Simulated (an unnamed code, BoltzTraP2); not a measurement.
# Band extrema and thermoelectric coefficients of NaC, part 2 of 3

Aim: where do the bands of NaC have their extrema, how heavy are electrons and holes, and what Seebeck coefficient follows?

unnamed code; DFT PBE, scalar-relativistic, plane waves, PAW.

So far, gap on the ground-state mesh (eV): step 2 (a first look on a coarse mesh) 3.68; step 3 (relaxing cell and atoms) 3.51. The relaxed cell has a, b, c = 4.176, 5.429, 6.372 Å (conventional setting).

### 4. Relaxing the structure

Gaps and masses hang on the geometry, which is therefore relaxed at this level first.

File input.yaml:

```yaml
crystal:
  lattice:
    - [-2.0880121226, 2.7147407742, 3.1859285087]
    - [2.0880121226, -2.7147407742, 3.1859285087]
    - [2.0880121226, 2.7147407742, -3.1859285087]
  atoms:
    - { symbol: Na, position: [0.7548403418, 0.7548403418, 0.0] }
    - { symbol: Na, position: [0.2451596582, 0.2451596582, 0.0] }
    - { symbol: C, position: [0.6162073614, 0.0, 0.6162073614] }
    - { symbol: C, position: [0.3837926386, 0.0, 0.3837926386] }
kpoints:
  mp_grid: { grid: [8, 8, 8] }
hamiltonian:
  xc: pbe
scf:
  occupations: { method: gaussian, width: 0.02 }
output:
  forces: true
  stress: true
  eigenvalues: true
  write_density: true
  write_potential: true
  elf: true
  volumetric_format: npy
relax:
  adjacent_minimum: "off"
  f_tol: 0.005
  max_steps: 80
  cell: { stress_tol: 0.05 }
```

On the command line:

```sh
$ dft run input.yaml --threads 2 --pin off --max-ram 5120MiB --backend cpu --events-out ev --progress --plain --runs-dir out
```

Numbers of over 12 decimals in the logs are rounded to 6 here.

Output:

```text
[...]
Crystal: 4 atoms, lattice volume = 72.237 Å³
Basis set: ecut = 420 eV, 1389 PW (Γ), exchange–correlation on 64×64×64 points (8 copies of the dense FFT grid, shifted against one another)
Bands: 17, of which v1, the nominal top of the filled ones, is band 13 counted from 1 (12 counted from 0)
Symmetry: 8 space group operations
[...]
k-points: 95 of 512
[...]
SCF iter   1: F=—  HF=-3473.828919 eV  |F-HF|=—  |Δ(HF+E_count)|=         —  Δρ=1.66e-3  dr2=2.24e-3  ethr=1.77e-3  ⟨swp⟩=5.7  Hψ=7176  notcnv=0
[...]
SCF iter   6: F=-3473.832687 eV  HF=-3473.832687 eV  |F-HF|=2.22e-9  |Δ(HF+E_count)|=   4.15e-7  Δρ=4.00e-6  dr2=8.13e-9  ethr=3.85e-10  ⟨swp⟩=9.9  Hψ=10750  notcnv=0
SCF 1 converged in 6 iterations: F = -3473.832687 eV  dr2 = 8.13e-9
  Residual-converged pass: ⟨swp⟩=1.0  Hψ=1995  notcnv=0  max |occ|·‖R‖ = 7.1e-9 eV (tolerance 1.0e-8 eV)  dr2=8.13e-9  dr2_onsite=4.32e-10  max |Δocc| = 0.0e0
[...]
relax step   1: F+E_penalty+E_count = -3473.83268681 eV  Δ(F+E_penalty+E_count) = +0.000e0 eV  max|allowed force component| = 6.878e-3 eV/Å  Δτ_max = 0.0000 Å  P = -0.012 GPa  Ω = 72.237 Å³  (6 SCF iters, dr2 threshold 1.00e-7 eV, accepted)
Crystal: 4 atoms, lattice volume = 72.222 Å³
[...]
SCF iter   5: F=-3473.832709 eV  HF=-3473.832709 eV  |F-HF|=1.01e-9  |Δ(HF+E_count)|=   3.18e-9  Δρ=1.39e-6  dr2=8.68e-10  ethr=1.14e-11  ⟨swp⟩=5.9  Hψ=8334  notcnv=0
SCF 2 converged in 5 iterations: F = -3473.832709 eV  dr2 = 8.68e-10
relax step   2: F+E_penalty+E_count = -3473.83270880 eV  Δ(F+E_penalty+E_count) = -2.199e-5 eV  max|allowed force component| = 3.642e-3 eV/Å  Δτ_max = 0.0031 Å  P = -0.006 GPa  Ω = 72.222 Å³  energy of the carried Pulay correction = +1.310e-5 eV  (5 SCF iters, dr2 threshold 2.96e-9 eV, accepted)
[...]
SCF iter   1: F=—  HF=-3473.832537 eV  |F-HF|=—  |Δ(HF+E_count)|=         —  Δρ=5.25e-6  dr2=7.92e-9  ethr=9.90e-8  ⟨swp⟩=3.9  Hψ=11808  notcnv=0
eigensolver tolerance schedule: the retry pair's looser diagonalisation over-reported the residual by 3246.41 of it (diagonalisation noise at 0.12 of the residual, at the tolerance the schedule requests for it); recorded, not acted on — ethr = c·dr2/N_el stays at c = 1.0e-1
SCF iter   2: F=—  HF=-3473.832692 eV  |F-HF|=—  |Δ(HF+E_count)|=   1.55e-4  Δρ=2.88e-6  dr2=4.63e-9  ethr=3.05e-11  ⟨swp⟩=3.3  Hψ=3890  notcnv=0
[...]
SCF iter   5: F=-3473.832692 eV  HF=-3473.832692 eV  |F-HF|=1.82e-12  |Δ(HF+E_count)|=  2.97e-10  Δρ=8.23e-8  dr2=4.36e-12  ethr=1.00e-12  ⟨swp⟩=4.4  Hψ=7547  notcnv=0
SCF 3 converged in 5 iterations: F = -3473.832692 eV  dr2 = 4.36e-12
relax step   3: F+E_penalty+E_count = -3473.83269198 eV  Δ(F+E_penalty+E_count) = +1.682e-5 eV  max|allowed force component| = 3.622e-3 eV/Å  Δτ_max = 0.0000 Å  P = -0.006 GPa  Ω = 72.222 Å³  stress off target by 1.59e-2 GPa  SCF on the basis re-selected at this cell (its energy is not comparable with the rows above)  (5 SCF iters)
basis re-selected at this cell: Δ(F+E_penalty+E_count) = +1.682e-5 eV, ΔP = -0.000 GPa vs the last step (what re-selecting the basis moved, of the pressure what is left beyond the Pulay correction that the steps carried, after the strain that the cell walked since its last selection, with what the two solves' SCF thresholds leave and, on support functions, any second-order correction that the steps lacked; it is no m [...]
SCF converged after 5 iterations
Free energy (F): -3473.832692 eV
[...]
Internal energy: -3473.832692 eV  (E = F + TS)
E sigma→0 (E₀):  -3473.832692 eV
Fermi energy:    3.067407 eV
[...]
--- Forces (eV/Å), atoms counted from 1 ---
  atom   1  Na     0.00000000     0.00000000    -0.00362212
  atom   2  Na     0.00000000     0.00000000     0.00362212
  atom   3  C      0.00000000    -0.00051067     0.00000000
  atom   4  C      0.00000000     0.00051067     0.00000000
  max |Σ_I F_I| component: 4.34e-19 eV/Å
--- Stress (GPa, compression-positive) ---
       -0.000575       0.000000       0.000000
        0.000000      -0.015922       0.000000
        0.000000       0.000000      -0.001640
  P = ⅓ Tr σ = -0.0060 GPa (-0.060 kbar)
--- Band table (eV; the first three rows and the last of 95) ---
  k-point 0: bands = [... 9 lower, -1.3337, -0.2267, 0.5504, 0.6480, 5.7149, 7.0288, 7.1581, 10.4315]
  k-point 1: bands = [... 9 lower, -1.4746, -0.1019, 0.4992, 0.6720, 5.8009, 6.7165, 7.2386, 10.3878]
  k-point 2: bands = [... 9 lower, -1.6915, -0.0586, 0.3839, 0.8796, 5.8489, 5.9776, 7.7524, 10.6291]
  k-point 94: bands = [... 9 lower, -1.8416, -0.5174, 0.4162, 0.8830, 7.1378, 8.0550, 8.0597, 8.3140]
--- Relaxed structure (2 steps of the walk, 2 accepted, 1 SCFs on fresh bases) ---
[...]
cell:  # Å, volume = 72.2216 Å³
    - [-2.086918, 2.716047, 3.185405]
    - [2.086918, -2.716047, 3.185405]
    - [2.086918, 2.716047, -3.185405]
  atoms:
    - { symbol: Na, position: [0.755324, 0.755324, 0] }
    - { symbol: Na, position: [0.244676, 0.244676, 0] }
    - { symbol: C, position: [0.616143, 0, 0.616143] }
    - { symbol: C, position: [0.383857, 0, 0.383857] }
```

Elapsed: 8.7 s, on 2 threads of Arm Neoverse V2, shared host; peak memory 0.4 GiB; 17 s of CPU time.

Little changed from the start: no atom moved by 0.005 Å and no cell edge by 0.1 %.

Numbers from this step:

```yaml
pressure: -0.006046 GPa
vbm_k: 0.25, 0.25, 0.25
gap_on_the_ground_state_mesh: 3.503 eV
direct_gap_on_the_ground_state_mesh: 3.535 eV
```

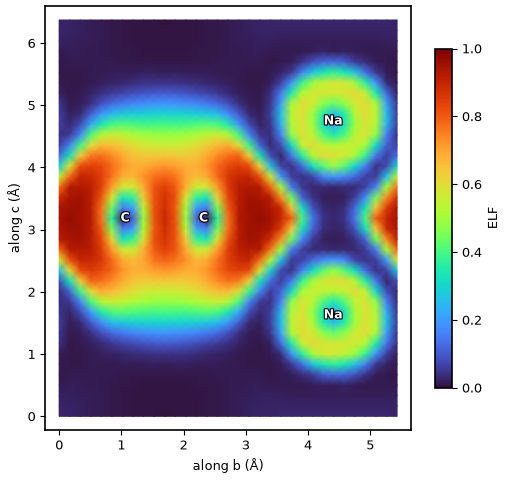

ELF in the bc plane of the conventional cell at fractional x = 0.000, with atoms of Na and C within 0.2 Å of it. It is the smooth field of the valence electrons, not physical close to the nuclei. The map starts off the cell's origin, so that atoms lie inside it.

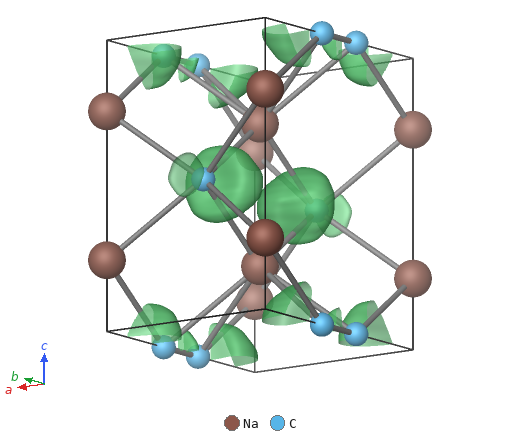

Surface of ELF = 0.85.

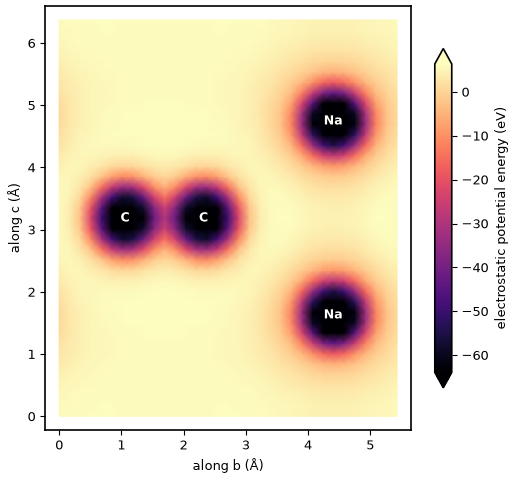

Electrostatic potential energy in the bc plane of the conventional cell at fractional x = 0.000, with atoms of Na and C within 0.2 Å of it. With pseudopotentials it is smooth inside the atoms' cores, unlike the true potential. The map starts off the cell's origin, so that atoms lie inside it.

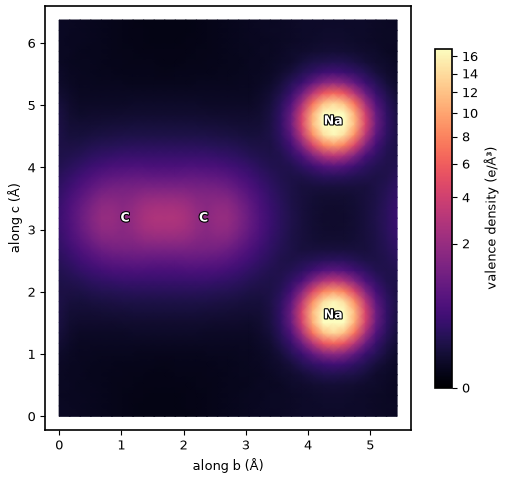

Valence density in the bc plane of the conventional cell at fractional x = 0.000, with atoms of Na and C within 0.2 Å of it. It is the smooth field of the valence electrons, not physical close to the nuclei. The map starts off the cell's origin, so that atoms lie inside it. The colour scale is stretched toward low values.

### 5. Tighter thresholds

The runs that follow take small differences, which need a base closer to rest than an ordinary relaxation gives.

File input.yaml:

```yaml
crystal:
  lattice:
    - [-2.0869178691, 2.7160474092, 3.1854047785]
    - [2.0869178691, -2.7160474092, 3.1854047785]
    - [2.0869178691, 2.7160474092, -3.1854047785]
  atoms:
    - { symbol: Na, position: [0.7553244497, 0.7553244497, 0.0] }
    - { symbol: Na, position: [0.2446755503, 0.2446755503, 0.0] }
    - { symbol: C, position: [0.6161426925, 0.0, 0.6161426925] }
    - { symbol: C, position: [0.3838573075, 0.0, 0.3838573075] }
kpoints:
  mp_grid: { grid: [8, 8, 8] }
hamiltonian:
  xc: pbe
scf:
  occupations: { method: fixed }
output:
  forces: true
  stress: true
  eigenvalues: true
relax:
  adjacent_minimum: "off"
  f_tol: 0.001
  max_steps: 60
  cell: { stress_tol: 0.01 }
```

Output:

```text
[...]
Crystal: 4 atoms, lattice volume = 72.222 Å³
Basis set: ecut = 420 eV, 1389 PW (Γ), exchange–correlation on 64×64×64 points (8 copies of the dense FFT grid, shifted against one another)
Bands: 17, of which v1, the nominal top of the filled ones, is band 13 counted from 1 (12 counted from 0)
Symmetry: 8 space group operations
[...]
k-points: 95 of 512
[...]
--- Relaxed structure (3 steps of the walk, 3 accepted, 1 SCFs on fresh bases) ---
[...]
cell:  # Å, volume = 72.2136 Å³
    - [-2.087182, 2.715463, 3.185333]
    - [2.087182, -2.715463, 3.185333]
    - [2.087182, 2.715463, -3.185333]
  atoms:
    - { symbol: Na, position: [0.755146, 0.755146, 0] }
    - { symbol: Na, position: [0.244854, 0.244854, 0] }
    - { symbol: C, position: [0.616167, 0.0, 0.616167] }
    - { symbol: C, position: [0.383833, 0.0, 0.383833] }
[key lines of the parts left out:]
SCF converged after 7 iterations
Free energy (F): -3473.832700 eV
Fermi energy:    1.317356 eV
P = ⅓ Tr σ = -0.0006 GPa (-0.006 kbar)
```

The job ended after 10 s (2 threads; peak memory 0.39 GiB).

Little changed from the start: no atom moved by 0.005 Å and no cell edge by 0.1 %.

Numbers from this step:

```yaml
pressure: -6.21e-4 GPa
volume_per_atom: 18.05 Å³
gap_on_the_ground_state_mesh: 3.502 eV
```

### 6. Band mesh and path

A mesh of 12×12×12 points at fixed density shows where the extrema lie and feeds the interpolation.

File input.yaml:

```yaml
crystal:
  lattice:
    - [-2.0871819034, 2.7154634193, 3.1853333038]
    - [2.0871819034, -2.7154634193, 3.1853333038]
    - [2.0871819034, 2.7154634193, -3.1853333038]
  atoms:
    - { symbol: Na, position: [0.7551457226, 0.7551457226, 0.0] }
    - { symbol: Na, position: [0.2448542774, 0.2448542774, 0.0] }
    - { symbol: C, position: [0.6161670949, 0.0, 0.6161670949] }
    - { symbol: C, position: [0.3838329051, 0.0, 0.3838329051] }
kpoints:
  mp_grid: { grid: [8, 8, 8] }
  band_path:
    path:
      - [[0.0, 0.0, 0.0], [0.5, 0.5, -0.5], [0.35733734, 0.64266266, -0.35733734]]
      - [[-0.35733734, 0.35733734, 0.35733734], [0.0, 0.0, 0.0], [0.43168462, -0.43168462, 0.43168462]]
      - [[0.56831538, 0.43168462, -0.43168462], [0.5, 0.5, -0.5]]
      - [[0.0, 0.0, 0.0], [0.0, 0.5, 0.0], [0.25, 0.25, 0.25], [0.5, 0.0, 0.0], [0.0, 0.0, 0.0], [0.0, 0.0, 0.5], [0.25, 0.25, 0.25]]
    npoints: 8
hamiltonian:
  xc: pbe
scf:
  occupations: { method: gaussian, width: 0.01 }
  n_extra_bands: 10
output:
  eigenvalues: true
  boltztrap: { nscf_kmesh: [12, 12, 12] }
checkpoint:
  read: start.run
  write: ck
  compress: false
  write_wavefunctions: false
  write_every: 100000
```

Output:

```text
Warning: checkpoint.read: basis.xc_grid differs: saved 2, current 1 (points along each axis for each point of the dense box; where the key is left out runs that use forces, runs that use the stress, dielectric runs by a finite field, finite-displacement phonons, runs of phonons.displacement_patterns under a GGA or a meta-GGA, phonons by method: dfpt, dielectric runs by the response, runs on support functions, runs on [...]
[...]
Crystal: 4 atoms, lattice volume = 72.214 Å³
Basis set: ecut = 420 eV, 1389 PW (Γ)
Bands: 23, of which v1, the nominal top of the filled ones, is band 13 counted from 1 (12 counted from 0)
Symmetry: 8 space group operations
[...]
k-points: 95 of 512
[...]
SCF iter   2: F=-3473.832526 eV  HF=-3473.832526 eV  |F-HF|=5.62e-9  |Δ(HF+E_count)|=   2.61e-8  Δρ=2.30e-6  dr2=1.16e-9  ethr=2.74e-11  ⟨swp⟩=4.7  Hψ=6361  notcnv=0
SCF 1 converged in 2 iterations: F = -3473.832526 eV  dr2 = 1.16e-9
[...]
NSCF: frozen V_eff on 92 k-points
[...]
SCF converged after 2 iterations
Free energy (F): -3473.832526 eV
[...]
Internal energy: -3473.832526 eV  (E = F + TS)
E sigma→0 (E₀):  -3473.832526 eV
Fermi energy:    3.068218 eV
[...]
--- Band table (eV; the first three rows and the last of 95) ---
  k-point 0: bands = [... 9 lower, -1.3328, -0.2260, 0.5506, 0.6470, 5.7159, 7.0300, 7.1576, 10.4335, ... 6 higher]
  k-point 1: bands = [... 9 lower, -1.4739, -0.1014, 0.4994, 0.6715, 5.8018, 6.7167, 7.2394, 10.3892, ... 6 higher]
  k-point 2: bands = [... 9 lower, -1.6910, -0.0587, 0.3841, 0.8801, 5.8492, 5.9782, 7.7536, 10.6303, ... 6 higher]
  k-point 94: bands = [... 9 lower, -1.8406, -0.5173, 0.4151, 0.8836, 7.1397, 8.0547, 8.0599, 8.3148, ... 6 higher]
```

Wall time 8.3 s (2 threads); peak memory 0.44 GiB; 16 s of CPU time.

Numbers from this step:

* free energy: -3473.8325 eV
* energy per atom: -868.4581 eV

Electronic bands along the path, in eV, zero at the Fermi level of the run; v1 is the highest filled band, c1 the lowest empty one:

| point | v4 | v3 | v2 | v1 | c1 | c2 | c3 | c4 |
| --- | --- | --- | --- | --- | --- | --- | --- | --- |
| Γ | -4.40 | -3.29 | -2.52 | -2.42 | 2.65 | 3.96 | 4.09 | 7.37 |
| X | -4.91 | -3.59 | -2.65 | -2.19 | 4.07 | 4.99 | 4.99 | 5.25 |
| F2 | -4.73 | -3.31 | -3.21 | -2.13 | 3.71 | 3.97 | 4.51 | 6.07 |
| jump to Σ0 | -4.73 | -3.31 | -3.21 | -2.13 | 3.71 | 3.97 | 4.51 | 6.07 |
| Γ | -4.40 | -3.29 | -2.52 | -2.42 | 2.65 | 3.96 | 4.09 | 7.37 |
| Y0 | -4.96 | -3.54 | -2.64 | -2.10 | 4.01 | 4.60 | 4.85 | 5.15 |
| jump to U0 | -4.96 | -3.54 | -2.64 | -2.10 | 4.01 | 4.60 | 4.85 | 5.15 |
| X | -4.91 | -3.59 | -2.65 | -2.19 | 4.07 | 4.99 | 4.99 | 5.25 |
| jump to Γ | -4.40 | -3.29 | -2.52 | -2.42 | 2.65 | 3.96 | 4.09 | 7.37 |
| R | -4.50 | -3.70 | -2.65 | -2.38 | 2.46 | 4.58 | 4.65 | 5.80 |
| W | -4.86 | -3.41 | -2.91 | -1.75 | 2.06 | 3.32 | 5.92 | 6.62 |
| S | -5.19 | -2.87 | -2.51 | -2.08 | 2.81 | 4.08 | 4.35 | 6.02 |
| Γ | -4.40 | -3.29 | -2.52 | -2.42 | 2.65 | 3.96 | 4.09 | 7.37 |
| T | -4.93 | -3.28 | -2.83 | -1.78 | 1.75 | 3.06 | 6.29 | 6.99 |
| W | -4.86 | -3.41 | -2.91 | -1.75 | 2.06 | 3.32 | 5.92 | 6.62 |

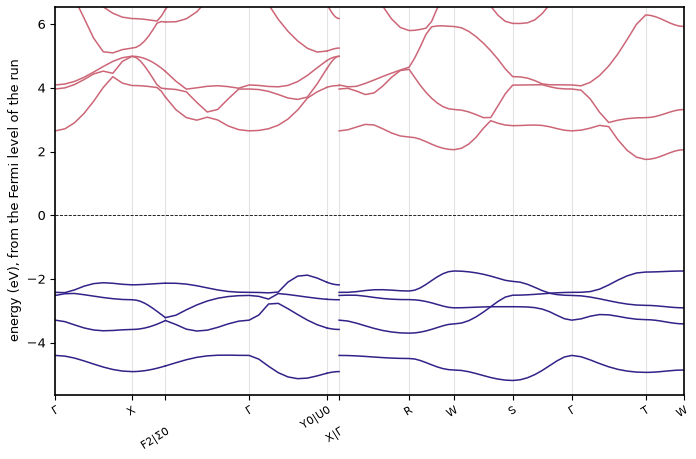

Electronic bands along the path; lines of filled and empty bands in two colours.

The path shows an indirect gap of 3.50 eV (valence top at W, conduction bottom at T). The least direct gap is 3.54 eV.

### 7. Curvature at the band edges

The curvature is taken from levels at small steps around each extremum, in 13 directions and at two step lengths.

input.yaml, the sections that differ from step 6:

```yaml
kpoints:
  mp_grid: { grid: [8, 8, 8] }
output:
  eigenvalues: true
  eigenstates:
    kpoints:
      - [0.0, 0.0, -0.5]
      - [-0.002657483, 0.002657483, -0.497342517]
      - [0.003457435, -0.003457435, -0.496542565]
      - [0.004055692, 0.004055692, -0.504055692]
      - [0.000565652, -0.000565652, -0.4956761]
      - [-0.0043239, 0.0043239, -0.500565652]
      - [0.000988684, 0.004746931, -0.500988684]
      - [-0.004746931, -0.000988684, -0.495253069]
      [... 151 more points cut here ...]
# crystal, hamiltonian, scf, checkpoint: as in step 6
```

Output:

```text
[...]
Crystal: 4 atoms, lattice volume = 72.214 Å³
Basis set: ecut = 420 eV, 1389 PW (Γ)
Bands: 23, of which v1, the nominal top of the filled ones, is band 13 counted from 1 (12 counted from 0)
Symmetry: 8 space group operations
[...]
k-points: 95 of 512
[...]
SCF iter   2: F=-3473.832526 eV  HF=-3473.832526 eV  |F-HF|=5.62e-9  |Δ(HF+E_count)|=   2.61e-8  Δρ=2.30e-6  dr2=1.16e-9  ethr=2.74e-11  ⟨swp⟩=4.7  Hψ=6361  notcnv=0
SCF 1 converged in 2 iterations: F = -3473.832526 eV  dr2 = 1.16e-9
[...]
SCF converged after 2 iterations
Free energy (F): -3473.832526 eV
[...]
Internal energy: -3473.832526 eV  (E = F + TS)
E sigma→0 (E₀):  -3473.832526 eV
Fermi energy:    3.068218 eV
[...]
--- Band table (eV; the first three rows and the last of 95) ---
  k-point 0: bands = [... 9 lower, -1.3328, -0.2260, 0.5506, 0.6470, 5.7159, 7.0300, 7.1576, 10.4335, ... 6 higher]
  k-point 1: bands = [... 9 lower, -1.4739, -0.1014, 0.4994, 0.6715, 5.8018, 6.7167, 7.2394, 10.3892, ... 6 higher]
  k-point 2: bands = [... 9 lower, -1.6910, -0.0587, 0.3841, 0.8801, 5.8492, 5.9782, 7.7536, 10.6303, ... 6 higher]
  k-point 94: bands = [... 9 lower, -1.8406, -0.5173, 0.4151, 0.8836, 7.1397, 8.0547, 8.0599, 8.3148, ... 6 higher]
```

Run time: 5.6 s. Hardware: 2 threads; peak memory 0.38 GiB.

Numbers from this step:

```yaml
gap: 3.502 eV
least_direct_gap_at_the_extrema: 3.535 eV
```

Principal masses from central differences at 0.008 and 0.03 1/Å; none where several bands meet, where no mass tensor could be fitted or where the gap at the point is too small for a parabola. Band extrema:

| band | point | k1 | k2 | k3 | valleys in the zone | degeneracy | E - E_VBM (eV) | direct gap there (eV) | m1 (m_e) | m2 (m_e) | m3 (m_e) | DOS mass of one valley (m_e) | conductivity mass (m_e) | non-parabolicity (1/eV) |
| --- | --- | --- | --- | --- | --- | --- | --- | --- | --- | --- | --- | --- | --- | --- |
| conduction | T | 0 | 0 | -0.5 | 2 | 1 | 3.502 | 3.535 | 0.727 | 0.737 | 1.33 | 0.893 | 0.861 | - |
| conduction | Γ | 0 | 0 | 0 | 1 | 1 | 4.399 | 5.069 | 0.895 | 1.79 | 4.78 | 1.97 | 1.59 | - |
| valence | W | 0.25 | 0.25 | 0.25 | 2 | 1 | 0 | 3.808 | 0.89 | 5.12 | 12.6 | 3.86 | 2.15 | - |

Cartesian directions of the cell. Directional masses, by row:

| band | point | branch from the edge | offset from the edge (eV) | m along 100 (m_e) | m along 010 (m_e) | m along 001 (m_e) | m along 110 (m_e) | m along 101 (m_e) | m along 011 (m_e) | m along 111 (m_e) |
| --- | --- | --- | --- | --- | --- | --- | --- | --- | --- | --- |
| conduction | T | 1 | 0 | 0.733 | 0.729 | 1.33 | 0.738 | 0.945 | 0.944 | 0.865 |
| conduction | Γ | 1 | 0 | 1.77 | 4.8 | 0.898 | 2.64 | 1.2 | 1.5 | 1.58 |
| valence | W | 1 | 0 | 5.09 | 0.89 | 12.7 | 1.52 | 7.32 | 1.66 | 2.14 |

The band alignment (eV, zero at the valence-band maximum):

|  | energy (eV) |
| --- | --- |
| conduction T | 3.50 |
| conduction Γ | 4.40 |
| valence W | 0.00 |

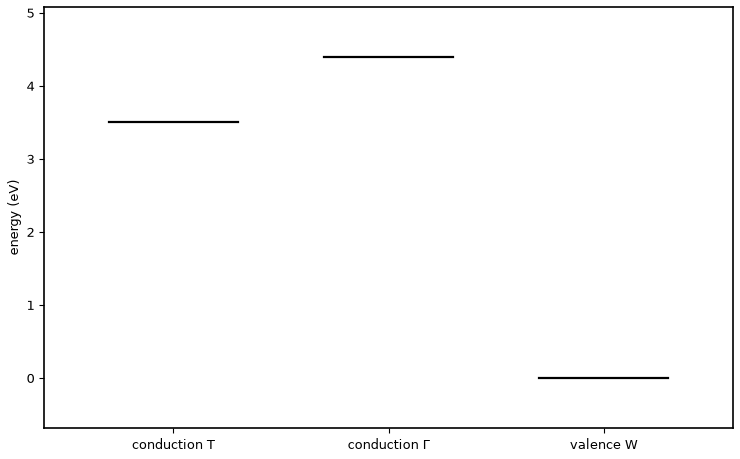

Band alignment.

The refined gap is 3.502 eV, within a few meV of the value on the ground-state mesh.

(Continued in part 3 of 3.)

[Launcher and loader lines and one remark on files are left out of these logs.]

[Logs are printed without paths, hosts, clocks, repeated set-up lines and the standing remarks that a program may print on its own settings, such as how far it seeks lower states.]

[Hosts, paths, dates, database ids (printed as entryN), source tags and the programs' standing remarks are cut or masked in the printed files.]
